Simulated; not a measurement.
# SrAlSi: what the fields show

```
Sr Al Si
1.0
     4.34080    0.00000    0.00000
    -2.17040    3.75924    0.00000
     0.00000    0.00000    4.71320
Sr Al Si
1 1 1
Direct
  0.00000 0.00000 0.00000
  0.66667 0.33333 0.50000
  0.33333 0.66667 0.50000
```

Space group P-6m2; a structure from a database of computed crystals, not necessarily the ambient phase; computed pressure about −3 GPa in this cell; computed without spin polarisation.

Level of theory: DFT PBEsol, scalar-relativistic, plane waves, PAW.

The density is the valence pseudo-density of a PAW calculation; it isn't the true density close to the nuclei.

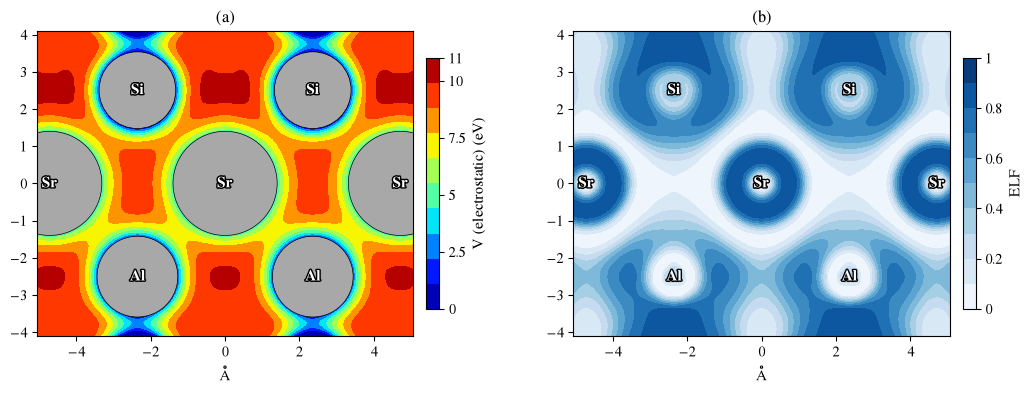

Figure 1. (a) electrostatic potential (local pseudopotential plus Hartree) felt by an electron; (b) ELF on the (110) plane of the conventional cell. Grey discs cover the atomic cores in the potential map.

**Interpret the plot.**

The section cuts through Sr, Al and Si sites.
Sr–Al (3.44 Å): the ELF peaks at about 0.55 in the valence shell of Al, 1.1 Å from its nucleus, and drops to about 0.05 between the two atoms; no localised pair shows between them.
Sr–Si (3.44 Å): the ELF peaks at about 0.75 in the valence shell of Si, 1.0 Å from its nucleus, and drops to about 0.05 between the two atoms.
The features right at Sr lie inside the PAW spheres, where the map follows smoothed inner orbitals and isn't to be read closely.
Outside the cores the potential energy rises away from the atoms and is highest about 2.2 Å from the nearest atoms; its zero is arbitrary.

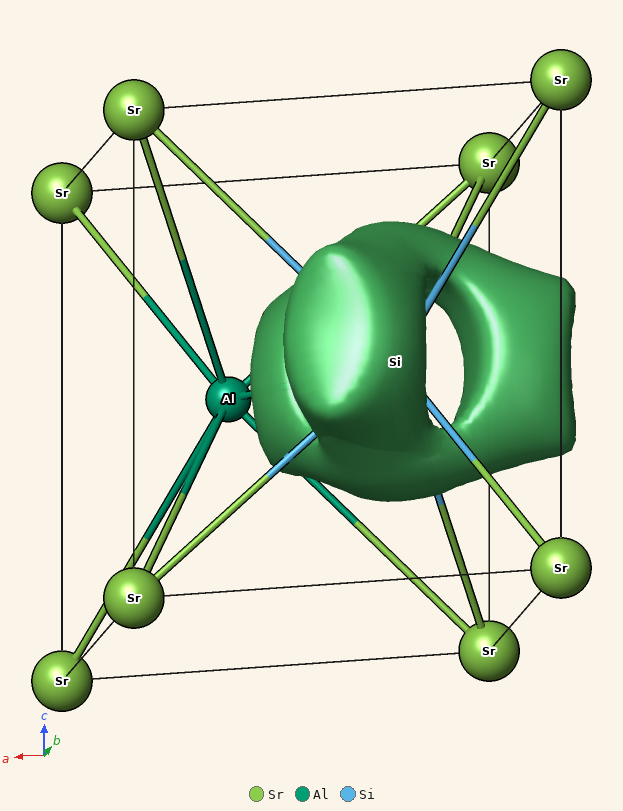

Figure 2. Isosurface of the electron localisation function at 0.75 (green), seen at an oblique angle. Only the valence region is drawn (cores and ρ < 0.01 e/Å³ removed). Sticks mark near contacts.

**Where are the electrons localised?**

The ELF exceeds this value in one region on Si in which the atom's valence shell and bonds are merged, counted in one cell of 3 atoms. Any copies at cell faces, edges or corners count once. Along the contacts the grid gives the following. Al–Si (2.51 Å): the ELF peaks at about 0.90 between the atoms.

**Does the calculation give a band gap?**

It is metallic or semimetallic at this level of theory: no gap opens.

Timing: the PBEsol single point behind this (3 atoms in its input) took 25 s (wall time) on one thread of Arm Neoverse N1, with a peak memory of 0.39 GiB. The command was `dft run input.yaml --threads 1 --pin off --max-ram 2048MiB --backend cpu --events-out ev --progress --plain --runs-dir out`. The host was shared, and the program was a development build.
